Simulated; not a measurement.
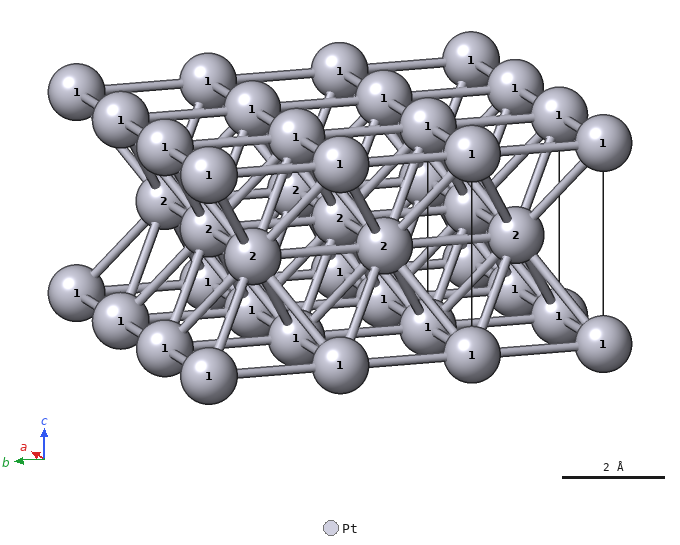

**Figure 1.** The structure as given in the input (ball-and-stick view of the reduced cell, repeated 3 × 3 × 1, seen at an oblique angle; atoms are numbered from 1 in the order of the input). Near neighbours in the crystal (not all of them lie inside the picture): Pt has 12 Pt at 2.79 to 2.87 Å.

## Single-point calculation, with input and output: Pt

- system: Pt (I4/mmm, 2 atoms in the cell)
- method: DFT PBE, scalar-relativistic, plane waves, PAW, no spin polarisation

The structure derives from an entry of the Crystallography Open Database. It belongs to a series of runs on one base structure; here: band edges of the strained film's bulk. Figures and captions count atoms from 1; the log counts them from 0 in places.

### The input
```yaml
crystal:
  lattice:
    - [4.0626003656, 0.0, 0.0]
    - [0.0, 4.0626003656, 0.0]
    - [-2.0313001828, 0.0, 1.9182850699]
  atoms:
    - { symbol: Pt, position: [0.0, 0.0, 0.0] }
    - { symbol: Pt, position: [0.5, 0.5, 0.0] }
basis:
  ecutwfc: 420
kpoints:
  mp_grid: { grid: [9, 9, 18] }
hamiltonian:
  xc: pbe
scf:
  occupations: { method: gaussian, width: 0.1 }
output:
  forces: true
  stress: true
  eigenvalues: true
```

Hardware: 4 threads of Arm Neoverse V1, 24 GiB of memory available, shared host.

Launched with:
```bash
dft run input.yaml --threads 4 --pin off --max-ram 10240MiB --backend cpu --events-out ev --progress --plain --runs-dir out
```

### The program's output
```
Engine: dft, aarch64-unknown-linux-gnu
Pseudopotentials: kind: paw
Pseudopotential: Pt, paw, valence charge 18, recommended cutoff 420 eV (normal), Pt.paw
Functional definition: PBE
  parameter kappa = 0.804
  parameter beta = 0.06672455060314922
  exchange = pbe_x(kappa = kappa, mu = beta*pi^2/3)
  correlation = pbe_c(beta = beta)
Crystal: 2 atoms, lattice volume = 31.661 Å³
Basis set: ecut = 420 eV, 637 PW (Γ), exchange–correlation on 60×60×40 points (8 copies of the dense FFT grid, shifted against one another)
Bands: 22, of which v1, the nominal top of the filled ones, is band 18 counted from 1 (17 counted from 0)
Symmetry: 16 space group operations
Space group: I4/mmm (ITA 139), of the structure as read, at distance tolerance 3.2e-5 Å
k-points: 250 of 1458
Non-local potential: Pt, projectors of the file, l = 0: 3, l = 1: 2, l = 2: 2, l = 3: 1
PAW form: soft (Blöchl's): semilocal exchange-correlation on the pseudo side does not see the compensation charge
PAW one-centre angular grid: Pt, 590 points (default); XC on 64 Gauss nodes
Initial density: superposition of atomic densities (neutral atoms: chi_scale 0, normalization atom), corrected by the library's trained network
Initial wavefunctions: pseudopotential atomic-orbital guess
Functional: x = pbe(κ = 0.804, μ = 0.2195149727645171), c = pbe(β = 0.06672455060314922)
SCF iter   1: F=—  HF=-25046.015123 eV  |F-HF|=—  |Δ(HF+E_count)|=         —  Δρ=3.32e-3  dr2=6.09e-4  ethr=1.77e-3  ⟨swp⟩=4.9  Hψ=20915  notcnv=0
preconditioner: auto → Kerker (q_TF=auto, 2.787 Å⁻¹)  [metal: Δε(μ)=0.003 eV  Ē_g=8.868 eV  σ=0.100 eV  W_gap=0.01  n_scr=14 (ndim 8)  ℏωp=29.5 eV  f_vac=0.000  D(μ)=4.13/eV (n_scr^D=58)]
SCF iter   2: F=—  HF=-25046.017447 eV  |F-HF|=—  |Δ(HF+E_count)|=   2.32e-3  Δρ=1.81e-3  dr2=1.83e-4  ethr=1.69e-6  ⟨swp⟩=2.5  Hψ=11954  notcnv=0
SCF iter   3: F=—  HF=-25046.017780 eV  |F-HF|=—  |Δ(HF+E_count)|=   3.33e-4  Δρ=1.56e-4  dr2=2.30e-6  ethr=5.08e-7  ⟨swp⟩=2.0  Hψ=7977  notcnv=0
SCF iter   4: F=—  HF=-25046.017779 eV  |F-HF|=—  |Δ(HF+E_count)|=   6.85e-7  Δρ=4.24e-5  dr2=2.67e-7  ethr=6.39e-9  ⟨swp⟩=2.6  Hψ=9547  notcnv=0
iter 5 did not close the SCF: its close was put off for the readings that it lacked (scf_convergence_deferred on its scf_iter line)
SCF iter   5: F=-25046.017779 eV  HF=-25046.017779 eV  |F-HF|=1.04e-9  |Δ(HF+E_count)|=   2.04e-7  Δρ=9.73e-6  dr2=2.23e-8  ethr=7.41e-10  ⟨swp⟩=2.0  Hψ=7062  notcnv=0
SCF iter   6: F=-25046.017779 eV  HF=-25046.017779 eV  |F-HF|=1.31e-10  |Δ(HF+E_count)|=   2.34e-9  Δρ=2.92e-6  dr2=2.14e-9  ethr=6.20e-11  ⟨swp⟩=2.1  Hψ=17480  notcnv=0
SCF 1 converged in 6 iterations: F = -25046.017779 eV  dr2 = 2.14e-9
  greatest PAW one-centre occupation: 1.000 electrons in one spin orbital (limit 2), on the Pt atom at site 1 (counted from 0), in its partial waves of l = 0
SCF converged after 6 iterations
Free energy (F): -25046.017779 eV
Harris-Foulkes:  -25046.017779 eV  (|F-HF|=1.31e-10)
Internal energy: -25045.997051 eV  (E = F + TS)
E sigma→0 (E₀):  -25046.007415 eV
Entropy (-TS):   -0.020728 eV (-10.364 meV/atom)
Fermi energy:    21.919130 eV
--- Per-component energies (eV) ---
  E_band       = -301.252859
  E_kinetic    = 1273.324659
  E_local      = -3050.765511  (includes V_loc(G=0)·N_el)
  E_nonlocal   = 399.691634
  E_hartree    = 1128.879652
  E_xc         = -522.868788
  E_vxc        = -604.747538  (∫ρ·V_xc dr)
  E_paw        = -18907.759825  (= ΣΔE_a)
  E_vpaw       = -576.515264  (= ΣTr[D̂ρ^β])
  E_aug_tail   = 0.000411  (compensation charges beyond the density's cutoff)
  E_ewald      = -5366.499284
  E_smearing   = -0.020728  (= −TS)
  E_closure    = 0.000000  (closes the sum)
  Σ components = -25046.017779   (vs F -25046.017779, Δ=0.00e0)
--- Forces (eV/Å), atoms counted from 1 ---
  atom   1  Pt    -0.00000000    -0.00000000     0.00000000
  atom   2  Pt    -0.00000000    -0.00000000     0.00000000
  max |Σ_I F_I| component: 2.13e-29 eV/Å
--- Stress (GPa, compression-positive) ---
       -3.825563       0.000000       0.000000
        0.000000      -3.825562       0.000000
        0.000000       0.000000      -0.026994
  P = ⅓ Tr σ = -2.5594 GPa (-25.594 kbar)
--- Band table (eV; the first three rows and the last of 250) ---
  k-point 0: bands = ["-76.3927", "-76.3599", "-30.7893", "-30.5730", "-30.5278", "-30.4178", "-30.4178", "-30.4108", "12.2343", "15.3241", "15.8143", "18.2401", "18.2401", "18.8401", "20.0486", "20.7438", "21.9041", "22.1191", "22.5974", "23.4492", "29.8585", "33.3683"]
  k-point 1: bands = ["-76.3916", "-76.3599", "-30.7816", "-30.5735", "-30.5358", "-30.4232", "-30.4232", "-30.4231", "12.4061", "15.4535", "15.9070", "18.3193", "18.3193", "18.7196", "20.0981", "20.6368", "21.5260", "21.7654", "22.1198", "24.6246", "29.5919", "33.2284"]
  k-point 2: bands = ["-76.3881", "-76.3599", "-30.7591", "-30.5749", "-30.5587", "-30.4583", "-30.4388", "-30.4388", "12.9083", "15.8178", "16.1847", "18.3873", "18.5558", "18.5558", "20.2427", "20.2480", "20.3363", "21.3613", "22.1215", "26.2050", "29.0101", "32.7770"]
  k-point 249: bands = ["-76.3701", "-76.3662", "-30.6787", "-30.6560", "-30.5884", "-30.5559", "-30.4960", "-30.4787", "15.9417", "16.5036", "17.6940", "17.7097", "17.8978", "18.3266", "19.3935", "19.6348", "19.8419", "20.3175", "22.6916", "23.3615", "33.1200", "34.0480"]
```

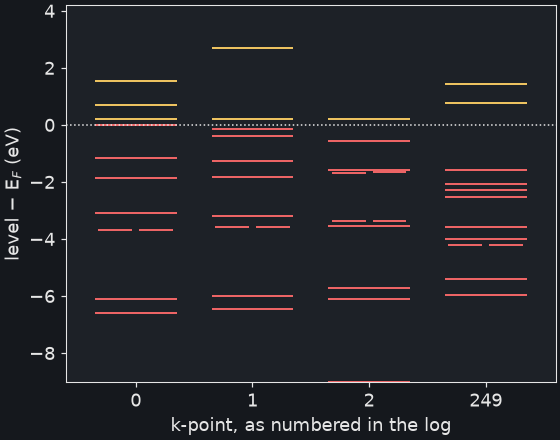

**Figure 2.** Kohn–Sham levels near the Fermi level (dotted) at the few k-points that the log prints; levels within 0.02 eV of each other stand side by side. The system is metallic on the full mesh.

### Results in brief

| quantity | value |
| --- | --- |
| outcome | converged |
| space group (tolerance 0.01 Å) | I4/mmm (139) |
| electrons treated | 36 |
| free energy | −25046.0178 eV |
| Fermi energy | 21.919 eV |
| gap on the k-point mesh | none (metallic) |
| pressure | −2.56 GPa |
| largest force (length of the vector) | under 0.001 eV/Å |
| wall time | 2.3 s (CPU time 8.5 s) |
| peak memory | 0.41 GiB |

### Notes

Spin–orbit coupling is left out, which matters for Pt.
